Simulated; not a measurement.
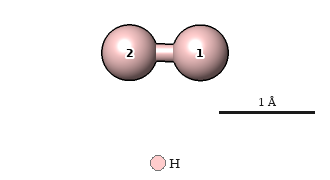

**Figure 1.** The structure (ball-and-stick view, seen on its broad side; atoms are numbered from 1 in the order of the input).

# H$_{2}$: single-point calculation

The run: single-point calculation of H$_{2}$. Method and program: RKS PBE0-D4/def2-TZVPP.

The geometry comes from this level: PBE0-D4/def2-TZVP.

## The program's output
```
Functional definition: PBE0
  name "PBE0"
  cite "Adamo & Barone, J. Chem. Phys. 110, 6158 (1999) doi:10.1063/1.478522"
  cite "Perdew, Burke & Ernzerhof, Phys. Rev. Lett. 77, 3865 (1996) doi:10.1103/PhysRevLett.77.3865"
  parent pbe
  parameter a = 0.25
  parameter kappa = 0.804
  parameter beta = 0.06672455060314922
  exchange = (1 - a)*pbe_x(kappa = kappa, mu = beta*pi^2/3) + a*exact_x
  correlation = pbe_c(beta = beta)
118 factors; their error is unknown
mean field evaluation 1: about -31.7065 eV, gradient 5.4e0 eV
mean field evaluation 2: about -31.7951 eV, gradient 8.1e-1 eV
mean field evaluation 4: about -31.7961 eV, gradient 1.1e-1 eV
mean field evaluation 8: about -31.7961 eV, gradient 5.5e-5 eV
mean field -31.79610787 eV, -1.1684854119 hartree, gradient 5.5e-5 eV, S^2 0.000000; 0 other end points of the search recorded, 0 dependent functions left out
reference -31.79612386 eV, -1.1684859996 hartree; 1, 1 occupied and 27, 27 virtual orbitals, 118 factors
Total energy: -31.79773041 eV, -1.1685450392 hartree
```

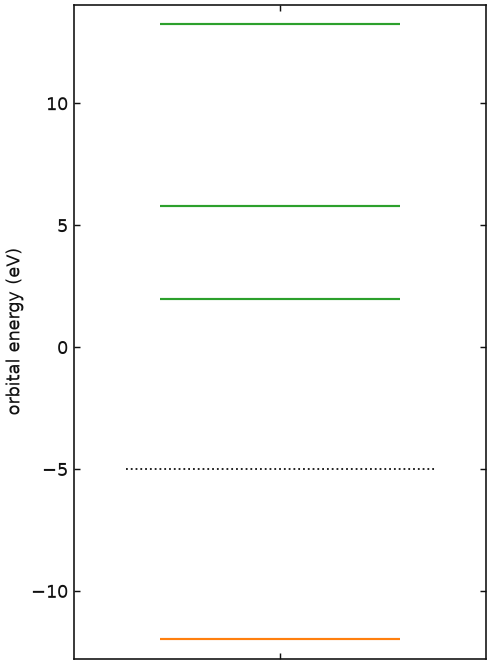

**Figure 2.** Orbital energies near the frontier; the dotted line parts filled from empty levels, and levels within 0.02 eV of each other stand side by side. Highest filled −11.97 eV, lowest empty 1.98 eV, 13.95 eV apart.

This output came from the following input.

## Input file
```yaml
crystal:
  periodic: [false, false, false]
  atoms:
    - {symbol: H, position_ang: [0.557311, -3.067017, 1.255250]}
    - {symbol: H, position_ang: [0.574170, -2.701351, 0.605060]}
basis:
  gaussian: {orbitals: def2-TZVPP}
hamiltonian: {xc: pbe0, dispersion: d4}
output: {orbitals: {seedname: orbitals}}
```

Launch command:
```bash
dft run in.yaml --threads 4 --pin off --events-out ev --progress --plain --max-ram 9574MiB
```

## Results in brief

```csv
quantity,value
outcome,converged
total energy,−31.7977 eV
mean-field energy,−31.7961 eV
dispersion energy,−0.0016 eV
SCF solution under orbital rotations,stable
HOMO,−11.97 eV
LUMO,1.98 eV
hardware,"4 threads of Arm Neoverse V1, 23 GiB of memory available, shared host"
peak memory,0.51 GiB
```

Run time: the PBE0-D4/def2-TZVPP run behind this (2 atoms in its input) took 0.1 s of wall time on 4 threads of Arm Neoverse V1. The machine was shared, so the time is rough. The program was a development build.
